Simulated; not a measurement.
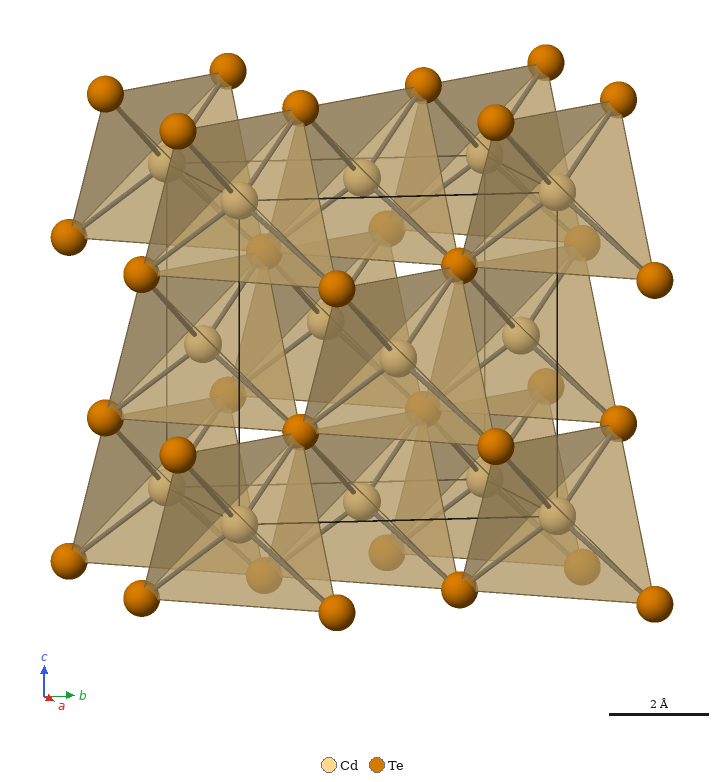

*The input geometry (polyhedral view of the cell 4 times as large as that of the calculation, set on its symmetry axes, seen slightly off an axis; polyhedra are completed across the faces of the cell). An atom can appear more than once, as a periodic image.*

# Single-point calculation of CdTe

System: CdTe (F-43m, 2 atoms in the cell).
Method: DFT, PBE, plane waves, PAW, no spin polarisation.

The structure derives from a Materials Project entry.

**The input**
```yaml
crystal:
  lattice:
    - [0.0, 3.310020242, 3.310020242]
    - [3.310020242, 0.0, 3.310020242]
    - [3.310020242, 3.310020242, 0.0]
  atoms:
    - { symbol: Cd, position: [0.0, 0.0, 0.0] }
    - { symbol: Te, position: [0.25, 0.25, 0.25] }
kpoints:
  mp_grid: { grid: [8, 8, 8] }
hamiltonian:
  xc: pbe
  pseudopotentials: { kind: paw, source: dft }
scf:
  occupations: { method: cold, width: 0.025 }
  algorithm: density_mixing
output:
  forces: true
  eigenvalues: true
  stress: true
```

Machine: 8 threads of Arm Neoverse V2, 24 GiB of memory available, shared host.

Run as:
```bash
dft run input.yaml --threads 8 --pin off --max-ram 16384MiB --backend cpu --events-out ev --progress --plain --runs-dir out
```

**The program's output**
```
Engine: dft, aarch64-unknown-linux-gnu
Pseudopotentials: kind: paw
Pseudopotential: Cd, paw, valence charge 20, recommended cutoff 520 eV (normal), Cd.paw
Pseudopotential: Te, paw, valence charge 16, recommended cutoff 640 eV (normal), Te.paw
Functional definition: PBE
  parameter kappa = 0.804
  parameter beta = 0.06672455060314922
  exchange = pbe_x(kappa = kappa, mu = beta*pi^2/3)
  correlation = pbe_c(beta = beta)
Crystal: 2 atoms, lattice volume = 72.531 Å³
Basis set: ecut = 640 eV, 2685 PW (Γ), exchange–correlation on 80×80×80 points (8 copies of the dense FFT grid, shifted against one another)
Bands: 22, of which v1, the nominal top of the filled ones, is band 18 counted from 1 (17 counted from 0)
Symmetry: 24 space group operations
Space group: F-43m (ITA 216), of the structure as read, at distance tolerance 4.2e-5 Å
k-points: 29 of 512 (time reversal used)
Non-local potential: Cd, projectors of the file, l = 0: 3, l = 1: 3, l = 2: 2, l = 3: 2
Non-local potential: Te, projectors of the file, l = 0: 2, l = 1: 2, l = 2: 3, l = 3: 2
PAW form: soft (Blöchl's): semilocal exchange-correlation on the pseudo side does not see the compensation charge
PAW one-centre angular grid: Cd, 590 points (default); XC on 64 Gauss nodes
PAW one-centre angular grid: Te, 590 points (default); XC on 64 Gauss nodes
Initial density: superposition of atomic densities (chi_scale 0.1, normalization cell, long waves kept (reshape's long-wave potential 0.00 eV rms))
Initial wavefunctions: pseudopotential atomic-orbital guess
Functional: x = pbe(κ = 0.804, μ = 0.2195149727645171), c = pbe(β = 0.06672455060314922)
SCF iter   1: F=—  HF=-15239.285336 eV  |F-HF|=—  |Δ(HF+E_count)|=         —  Δρ=2.38e-2  dr2=2.84e-1  ethr=3.10e-3  ⟨swp⟩=5.9  Hψ=3072  notcnv=0
preconditioner: auto → none  [insulator: Δε(μ)=0.540 eV  Ē_g=11.365 eV  σ=0.025 eV  W_gap=1.00  n_scr=14 (ndim 8)  ℏωp=18.5 eV  f_vac=0.179  D(μ)=-0.00/eV (n_scr^D=0)  ε∞_Penn≈3.6]
SCF iter   2: F=—  HF=-15239.224457 eV  |F-HF|=—  |Δ(HF+E_count)|=   6.09e-2  S|Δr|=    0.00e0  Δρ=1.00e-2  dr2=5.77e-2  ethr=7.90e-4  ⟨swp⟩=4.0  Hψ=1567  notcnv=0
SCF iter   3: F=—  HF=-15239.217994 eV  |F-HF|=—  |Δ(HF+E_count)|=   6.46e-3  S|Δr|=    0.00e0  Δρ=4.52e-3  dr2=1.01e-2  ethr=1.60e-4  ⟨swp⟩=2.5  Hψ=1010  notcnv=0
SCF iter   4: F=—  HF=-15239.217449 eV  |F-HF|=—  |Δ(HF+E_count)|=   5.45e-4  S|Δr|=    0.00e0  Δρ=6.71e-4  dr2=1.37e-4  ethr=2.81e-5  ⟨swp⟩=2.8  Hψ=1412  notcnv=0
SCF iter   5: F=—  HF=-15239.217452 eV  |F-HF|=—  |Δ(HF+E_count)|=   2.27e-6  S|Δr|=    0.00e0  Δρ=8.68e-5  dr2=2.24e-6  ethr=3.81e-7  ⟨swp⟩=2.4  Hψ=1230  notcnv=0
SCF iter   6: F=—  HF=-15239.217455 eV  |F-HF|=—  |Δ(HF+E_count)|=   3.37e-6  S|Δr|=    0.00e0  Δρ=2.50e-5  dr2=4.36e-7  ethr=6.21e-9  ⟨swp⟩=2.2  Hψ=1174  notcnv=0
SCF iter   7: F=-15239.217455 eV  HF=-15239.217455 eV  |F-HF|=1.36e-8  |Δ(HF+E_count)|=   1.21e-7  S|Δr|=    0.00e0  Δρ=8.36e-6  dr2=2.80e-8  ethr=2.78e-10  ⟨swp⟩=7.9  Hψ=3399  notcnv=0
SCF 1 converged in 7 iterations: F = -15239.217455 eV  dr2 = 2.80e-8
  greatest PAW one-centre occupation: 0.999 electrons in one spin orbital (limit 2), on the Cd atom at site 0 (counted from 0), in its partial waves of l = 0
```

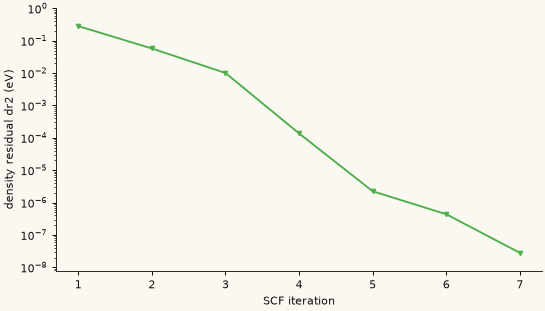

*Convergence of the self-consistent field: density residual dr2 against the SCF iteration.*

The residual falls at every step.

```
SCF converged after 7 iterations
Stability not checked: this state was not tested for a lower state beside it, because cold or Methfessel-Paxton smearing, or corrected tetrahedra, fill the levels in a way that the test cannot read (fill_not_monotonic; see scf.lower_state_search)
Free energy (F): -15239.217455 eV
Harris-Foulkes:  -15239.217455 eV  (|F-HF|=1.36e-8)
Internal energy: -15239.217455 eV  (E = F + TS)
E sigma→0 (E₀):  -15239.217455 eV
Fermi energy:    7.184906 eV
Step filling:    the computed levels leave a gap of 0.5815 eV = 23.3 smearing widths at the electron count; against every level under it full and every level over it empty, smearing changes F+E_penalty+E_count by -3.31e-64 meV and its σ→0 estimate by -5.77e-61 meV
--- Per-component energies (eV) ---
  E_band       = -805.061870
  E_kinetic    = 1294.720244
  E_local      = -7558.318493  (includes V_loc(G=0)·N_el)
  E_nonlocal   = 1105.199429
  E_hartree    = 2653.572830
  E_xc         = -625.135481
  E_vxc        = -473.708525  (∫ρ·V_xc dr)
  E_paw        = -8279.986960  (= ΣΔE_a)
  E_vpaw       = -480.110448  (= ΣTr[D̂ρ^β])
  E_aug_tail   = 0.000213  (compensation charges beyond the density's cutoff)
  E_ewald      = -3829.269238
  E_smearing   = 0.000000  (= −TS)
  E_closure    = -0.000000  (closes the sum)
  Σ components = -15239.217455   (vs F -15239.217455, Δ=0.00e0)
--- Forces (eV/Å), atoms counted from 1 ---
  atom   1  Cd     0.00000000    -0.00000000    -0.00000000
  atom   2  Te    -0.00000000     0.00000000     0.00000000
  max |Σ_I F_I| component: 7.40e-17 eV/Å
--- Stress (GPa, compression-positive) ---
       -0.011019       0.000000      -0.000000
        0.000000      -0.011019       0.000000
       -0.000000       0.000000      -0.011019
  P = ⅓ Tr σ = -0.0110 GPa (-0.110 kbar)
--- Band table (eV; the first three rows and the last of 29) ---
  k-point 0: bands = ["-95.1057", "-56.1595", "-56.1595", "-56.1595", "-28.9957", "-28.9957", "-28.9957", "-28.9897", "-28.9897", "-3.9558", "-1.2064", "-1.2064", "-1.2064", "-0.9900", "-0.9900", "6.8759", "6.8759", "6.8759", "7.4575", "11.5314", "11.5314", "11.5314"]
  k-point 1: bands = ["-95.1057", "-56.1595", "-56.1595", "-56.1595", "-28.9957", "-28.9957", "-28.9957", "-28.9897", "-28.9897", "-3.9056", "-1.1972", "-1.1972", "-1.1639", "-0.9906", "-0.9906", "5.6956", "6.7564", "6.7564", "8.3546", "11.4778", "11.7246", "11.7246"]
  k-point 2: bands = ["-95.1057", "-56.1595", "-56.1595", "-56.1595", "-28.9958", "-28.9956", "-28.9956", "-28.9896", "-28.9896", "-3.7843", "-1.1767", "-1.1767", "-1.0268", "-0.9901", "-0.9901", "4.3173", "6.5003", "6.5003", "8.7559", "12.0434", "12.0434", "12.1231"]
  k-point 28: bands = ["-95.1057", "-56.1595", "-56.1595", "-56.1595", "-28.9957", "-28.9956", "-28.9953", "-28.9897", "-28.9895", "-3.5135", "-1.1054", "-1.0980", "-1.0135", "-0.9885", "-0.5055", "2.9904", "4.8001", "4.9393", "10.9067", "11.5787", "12.3651", "13.2179"]
```

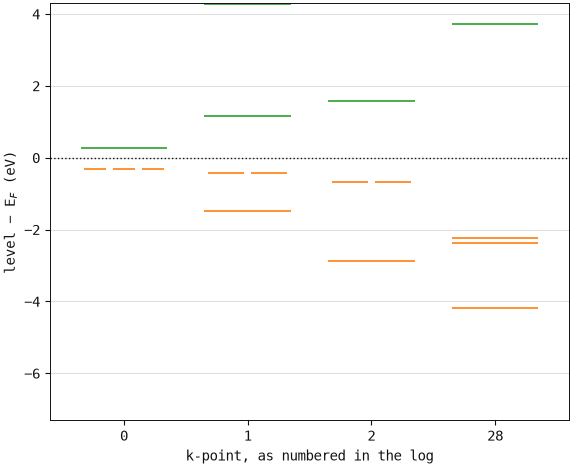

*Kohn–Sham levels near the Fermi level (dotted) at the few k-points that the log prints; levels within 0.02 eV of each other stand side by side.*

Among these points the highest filled and lowest empty levels are 0.58 eV apart, which is the gap on the mesh.

**Results in brief**

| quantity | value |
| --- | --- |
| outcome | converged |
| space group (tolerance 0.01 Å) | F-43m (216) |
| electrons treated | 36 |
| free energy | −15239.2175 eV |
| Fermi energy | 7.185 eV |
| gap on the k-point mesh | 0.58 eV |
| pressure | −0.01 GPa |
| largest force (length of the vector) | under 0.001 eV/Å |
| wall time | 1 s (CPU time 7.1 s) |
| peak memory | 0.47 GiB |

Settings chosen away from the usual ones: scf.algorithm set to density_mixing; scf.occupations.method set to cold (from gaussian); scf.occupations.width set to 0.025 (from 0.02); hamiltonian.pseudopotentials set to {"kind": "paw", "source": "dft"}; basis.ecutwfc removed.
